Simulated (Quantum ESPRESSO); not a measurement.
# Neighbours in LaMgNi₄, shell by shell

LaMgNi₄, cubic, space group F4̄3m (No. 216); a = 6.948 Å. The picture shows the structure after relaxing cell and atoms with LDA in Quantum ESPRESSO.

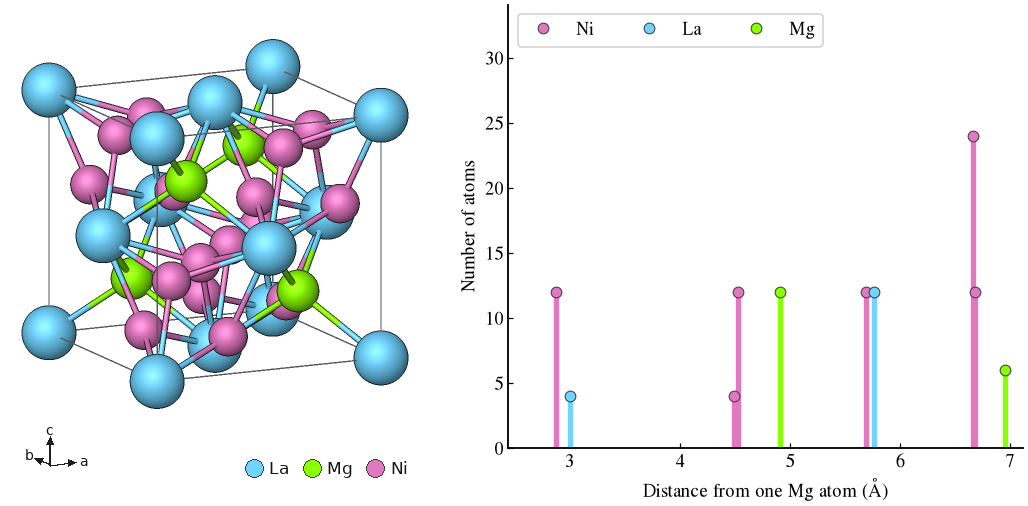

Counting outward from one Mg, the atoms come in shells: 12 Ni at 2.88 Å, 4 La at 3.01 Å, 4 Ni at 4.49 Å and 12 Ni at 4.53 Å. A pair distribution function has its peaks at these distances, each broadened by the atoms' motion. The nearest other Mg atoms lie 4.91 Å away, 1.71 times as far as the first shell.

| distance (Å) | element | atoms |
| --- | --- | --- |
| 2.877 | Ni | 12 |
| 3.009 | La | 4 |
| 4.494 | Ni | 4 |
| 4.528 | Ni | 12 |
| 4.913 | Mg | 12 |
| 5.694 | Ni | 12 |
| 5.761 | La | 12 |
| 6.658 | Ni | 24 |
| 6.682 | Ni | 12 |
| 6.948 | Mg | 6 |

Measured cost: 9.2 min on 4 MPI ranks of Arm Neoverse V1, shared host (Quantum ESPRESSO's pw.x, cell relaxation, LDA, spin-polarised, LaMgNi4, 6 atoms, k-mesh 6×6×6, cutoff 612.3 eV).

[This study's Quantum ESPRESSO runs used version 7.5.]
